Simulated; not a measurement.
# Field-gradient calculation, with input and output: Na

Na (1 atom in the cell), computed with DFT, PBEsol, PAW with the program's default frozen-core files, scalar-relativistic, no spin polarisation.

The structure derives from an entry of the Crystallography Open Database. It belongs to a series of runs on one base structure; here: equal xy, yz and zx shear strains of +2 %, PAW files. Figures and captions count atoms from 1; the log counts them from 0 in places.

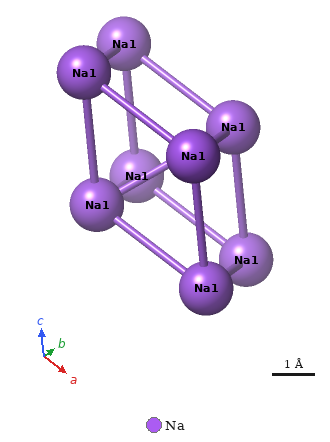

**Figure 1.** The structure (ball-and-stick view of the cell of the calculation, seen slightly off an axis; atoms are numbered from 1 in the order of the input).

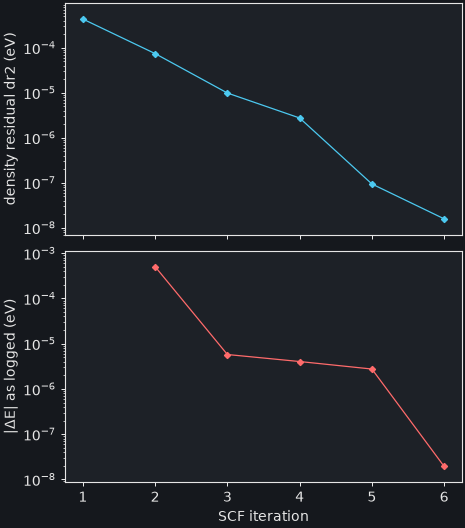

**Figure 2.** Convergence of the self-consistent field: density residual dr2 and size of the energy change against the SCF iteration. The residual falls at every step.

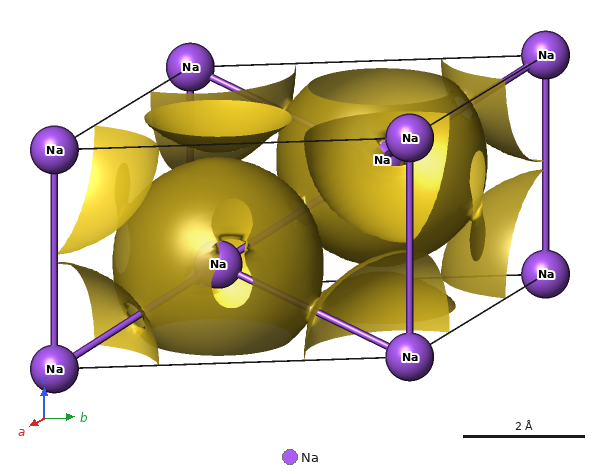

**Figure 3.** Isosurface of the electron localisation function at 0.4 (yellow), seen slightly off an axis. Core shells and regions of very low density are left out. Sticks mark near contacts. The outline is the cell set on symmetry axes. The ELF exceeds this value in one network that runs through the whole crystal, counted in one cell of 3 atoms.  Values along the shortest contacts: Na–Na (3.64 Å): the ELF is about 0.40 at the midpoint (nearly free electrons, as in a simple metal). The fields are those of the smooth PAW valence density.

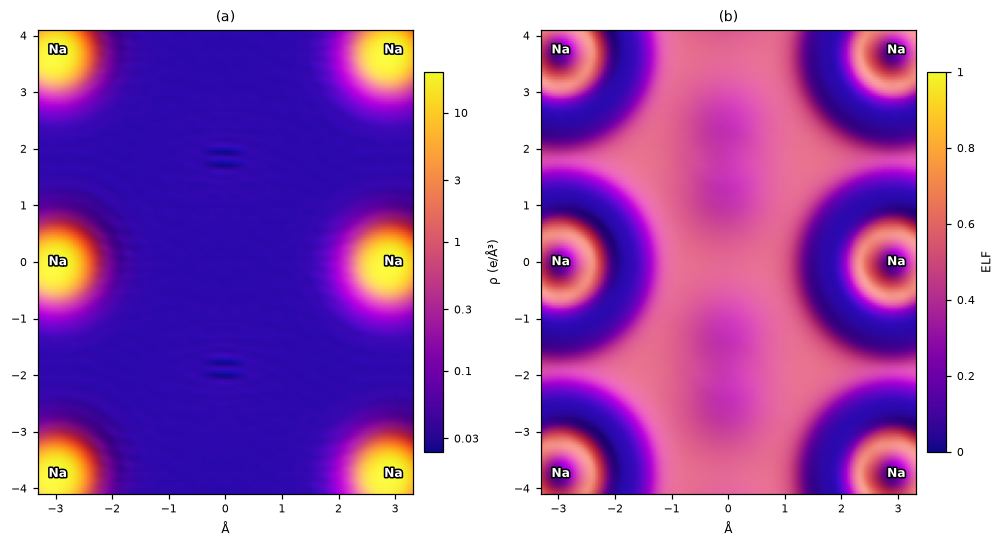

**Figure 4.** (a) valence electron density; (b) electron localisation function on the (100) plane of the conventional cell. Atoms in the plane: Na. Na–Na (3.74 Å): ρ at the midpoint is about 0.03 e/Å³; the ELF is about 0.40 at the midpoint, which marks nearly free electrons, as in a simple metal. Away from the nuclei the density in this plane falls to 0.02 e/Å³ at its lowest. 5. The strong features right at Na lie inside the PAW spheres (semicore, d or f shells) and say nothing about bonding.

The input and output of the run follow.

**Input**
```yaml
crystal:
  lattice:
    - [-2.07515, 2.1175, 2.1175]
    - [2.1175, -2.07515, 2.1175]
    - [2.1175, 2.1175, -2.07515]
  atoms:
    - { symbol: Na, position: [0.0, 0.0, 0.0] }
kpoints:
  mp_grid: { grid: [12, 12, 12] }
scf:
  occupations: { method: fermi_dirac, width: 0.05 }
hamiltonian:
  xc: pbesol
  pseudopotentials: { kind: paw }
output:
  forces: true
  stress: true
  eigenvalues: true
  efg: { contact_densities: true }
  write_density: true
  write_potential: true
  elf: true
  volumetric_format: npy
```

Launch command:
```bash
dft run input.yaml --threads 1 --pin off --max-ram 3072MiB --backend cpu --events-out ev --progress --plain --runs-dir out
```

**What the program printed**
```
Engine: dft, aarch64-unknown-linux-gnu
Pseudopotentials: kind: paw
Pseudopotential: Na, paw, valence charge 9, recommended cutoff 420 eV (normal), Na.paw
Functional definition: PBEsol
  exchange = pbesol_x
  correlation = pbesol_c
Crystal: 1 atoms, lattice volume = 37.967 Å³
Basis set: ecut = 420 eV, 713 PW (Γ), exchange–correlation on 50×50×50 points (8 copies of the dense FFT grid, shifted against one another)
Bands: 9, of which v1, the nominal top of the filled ones, is band 5 counted from 1 (4 counted from 0)
Symmetry: 12 space group operations
Space group: R-3m (ITA 166), of the structure as read, at distance tolerance 3.4e-5 Å
k-points: 189 of 1728
Non-local potential: Na, projectors of the file, l = 0: 3, l = 1: 2, l = 2: 1
PAW form: soft (Blöchl's): semilocal exchange-correlation on the pseudo side does not see the compensation charge
PAW frozen core: Na, regenerated for the run's functional, and the local potential with it (the file was generated under x = pbe(κ = 0.804, μ = 0.2195149727645171), c = pbe(β = 0.06672455060314922))
PAW one-centre angular grid: Na, 110 points (default); XC on 64 Gauss nodes
Initial density: superposition of atomic densities (neutral atoms: chi_scale 0, normalization atom), corrected by the library's trained network
Initial wavefunctions: pseudopotential atomic-orbital guess
Functional: x = pbesol(κ = 0.804, μ = 0.12345679012345678), c = pbesol(β = 0.046)
SCF iter   1: F=—  HF=-1475.867581 eV  |F-HF|=—  |Δ(HF+E_count)|=         —  Δρ=1.60e-3  dr2=4.34e-4  ethr=1.77e-3  ⟨swp⟩=5.1  Hψ=11063  notcnv=0
preconditioner: auto → Kerker (q_TF=auto, 2.146 Å⁻¹)  [metal: Δε(μ)=0.022 eV  Ē_g=7.738 eV  σ=0.050 eV  W_gap=0.11  n_scr=12 (ndim 8)  ℏωp=6.0 eV  f_vac=0.000  D(μ)=0.65/eV (n_scr^D=0)]
SCF iter   2: F=—  HF=-1475.867076 eV  |F-HF|=—  |Δ(HF+E_count)|=   5.04e-4  Δρ=5.54e-4  dr2=7.40e-5  ethr=4.82e-6  ⟨swp⟩=2.2  Hψ=4096  notcnv=0
SCF iter   3: F=—  HF=-1475.867071 eV  |F-HF|=—  |Δ(HF+E_count)|=   5.76e-6  Δρ=1.41e-4  dr2=9.84e-6  ethr=8.22e-7  ⟨swp⟩=2.0  Hψ=2266  notcnv=0  defer=1
SCF iter   4: F=—  HF=-1475.867075 eV  |F-HF|=—  |Δ(HF+E_count)|=   4.03e-6  Δρ=1.32e-4  dr2=2.74e-6  ethr=1.09e-7  ⟨swp⟩=2.0  Hψ=2420  notcnv=0  defer=1
iter 5 did not close the SCF: its close was put off for the readings that it lacked (scf_convergence_deferred on its scf_iter line)
SCF iter   5: F=-1475.867072 eV  HF=-1475.867072 eV  |F-HF|=3.49e-8  |Δ(HF+E_count)|=   2.75e-6  Δρ=1.87e-5  dr2=9.35e-8  ethr=3.05e-8  ⟨swp⟩=2.0  Hψ=2420  notcnv=0  defer=1
SCF iter   6: F=-1475.867072 eV  HF=-1475.867072 eV  |F-HF|=1.27e-8  |Δ(HF+E_count)|=   1.93e-8  Δρ=9.34e-6  dr2=1.57e-8  ethr=1.04e-9  ⟨swp⟩=6.0  Hψ=8087  notcnv=0
SCF 1 converged in 6 iterations: F = -1475.867072 eV  dr2 = 1.57e-8
  greatest PAW one-centre occupation: 0.999 electrons in one spin orbital (limit 2), on the Na atom at site 0 (counted from 0), in its partial waves of l = 0
SCF converged after 6 iterations
Free energy (F): -1475.867072 eV
Harris-Foulkes:  -1475.867072 eV  (|F-HF|=1.27e-8)
Internal energy: -1475.861968 eV  (E = F + TS)
E sigma→0 (E₀):  -1475.864520 eV
Entropy (-TS):   -0.005104 eV (-5.104 meV/atom)
Fermi energy:    1.583516 eV
--- Per-component energies (eV) ---
  E_band       = -241.149919
  E_kinetic    = 120.106313
  E_local      = -1449.930813  (includes V_loc(G=0)·N_el)
  E_nonlocal   = 115.841842
  E_hartree    = 530.252918
  E_xc         = -37.595305
  E_vxc        = -48.590648  (∫ρ·V_xc dr)
  E_paw        = -253.455469  (= ΣΔE_a)
  E_vpaw       = -39.080973  (= ΣTr[D̂ρ^β])
  E_aug_tail   = -0.000025  (compensation charges beyond the density's cutoff)
  E_ewald      = -501.136124
  E_core_change = 0.054694  (= ΣΔE_core)
  E_smearing   = -0.005104  (= −TS)
  E_closure    = -0.000000  (closes the sum)
  Σ components = -1475.867072   (vs F -1475.867072, Δ=0.00e0)
--- Forces (eV/Å), atoms counted from 1 ---
  atom   1  Na     0.00000000     0.00000000    -0.00000000
  max |Σ_I F_I| component: 4.11e-33 eV/Å
--- Stress (GPa, compression-positive) ---
       -0.319195      -0.083121      -0.083121
       -0.083121      -0.319195      -0.083121
       -0.083121      -0.083121      -0.319195
  P = ⅓ Tr σ = -0.3192 GPa (-3.192 kbar)
--- PAW observables at the nuclei: V_zz in 10²¹ V/m², potentials from the cell's mean, atoms counted from 1 ---
  atom   1  Na V_zz =    -0.039480   η = 0.0000   by run symmetry: allowed
            electrostatic potential = -971.108095 V   contact ρ = 5878.325315 e/Å³
--- Band table (eV; the first three rows and the last of 189) ---
  k-point 0: bands = ["-51.1271", "-23.1949", "-23.1949", "-23.1942", "-1.6055", "13.0475", "13.0475", "13.2734", "14.2655"]
  k-point 1: bands = ["-51.1270", "-23.1968", "-23.1952", "-23.1949", "-1.4878", "11.4730", "12.3854", "12.7717", "13.4011"]
  k-point 2: bands = ["-51.1266", "-23.2026", "-23.1971", "-23.1950", "-1.1362", "9.3573", "11.4851", "12.0729", "12.4745"]
  k-point 188: bands = ["-51.1238", "-23.2210", "-23.2210", "-23.2146", "6.0913", "6.0913", "6.4035", "6.4035", "6.4682"]
```

**File rho_z.tsv**
```
# z_ang	rho[e/angstrom^3]
# format = dft-planar-average/11
# lattice	-2.075150000	2.117500000	2.117500000
# lattice	2.117500000	-2.075150000	2.117500000
# lattice	2.117500000	2.117500000	-2.075150000
# sites	1
# site	11	0.000000000	0.000000000	0.000000000
0.000000	9.183841e-1
0.145733	8.451199e-1
0.291466	6.536030e-1
0.437200	4.176692e-1
0.582933	2.208191e-1
0.728666	1.070300e-1
0.874399	6.074458e-2
1.020133	4.338859e-2
1.165866	3.522668e-2
1.311599	3.167399e-2
1.457332	3.005833e-2
1.603066	2.943648e-2
1.748799	2.917497e-2
1.894532	2.917497e-2
2.040265	2.943648e-2
2.185999	3.005833e-2
2.331732	3.167399e-2
2.477465	3.522668e-2
2.623198	4.338859e-2
2.768931	6.074458e-2
2.914665	1.070300e-1
3.060398	2.208191e-1
3.206131	4.176692e-1
3.351864	6.536030e-1
3.497598	8.451199e-1
```

**File v_z.tsv**
```
# z_ang	v_es[eV]	v_tot[eV]
# format = dft-planar-average/11
# xc	pbesol
# density_cutoff_ev	1680
# datasets	Na=:simpson_from_first_knot:soft:shift=-749619
# lattice	-2.075150000	2.117500000	2.117500000
# lattice	2.117500000	-2.075150000	2.117500000
# lattice	2.117500000	2.117500000	-2.075150000
# sites	1
# site	11	0.000000000	0.000000000	0.000000000
0.000000	-4.421158e0	-1.201842e1
0.145733	-4.069148e0	-1.160768e1
0.291466	-3.093713e0	-1.046236e1
0.437200	-1.724849e0	-8.819092e0
0.582933	-2.906672e-1	-7.026059e0
0.728666	9.064289e-1	-5.424101e0
0.874399	1.747786e0	-4.192448e0
1.020133	2.317280e0	-3.327281e0
1.165866	2.735807e0	-2.724598e0
1.311599	3.055088e0	-2.320776e0
1.457332	3.289779e0	-2.107061e0
1.603066	3.445099e0	-1.995391e0
1.748799	3.522367e0	-1.911147e0
1.894532	3.522367e0	-1.911147e0
2.040265	3.445099e0	-1.995391e0
2.185999	3.289779e0	-2.107061e0
2.331732	3.055088e0	-2.320776e0
2.477465	2.735807e0	-2.724598e0
2.623198	2.317280e0	-3.327281e0
2.768931	1.747786e0	-4.192448e0
2.914665	9.064289e-1	-5.424101e0
3.060398	-2.906672e-1	-7.026059e0
3.206131	-1.724849e0	-8.819092e0
3.351864	-3.093713e0	-1.046236e1
3.497598	-4.069148e0	-1.160768e1
```

**Key numbers**

| quantity | value |
| --- | --- |
| outcome | converged |
| space group (tolerance 0.01 Å) | R-3m (166) |
| electrons treated | 9 |
| free energy | −1475.8671 eV |
| Fermi energy | 1.584 eV |
| pressure | −0.32 GPa |
| field gradient V_zz (10²¹ V/m²) | Na −0.0395 |
| largest force (length of the vector) | under 0.001 eV/Å |
| hardware | 1 thread of Arm Neoverse V1, 112 GiB of memory available, shared host |
| wall time | 5.4 s |
| peak memory | 0.34 GiB |
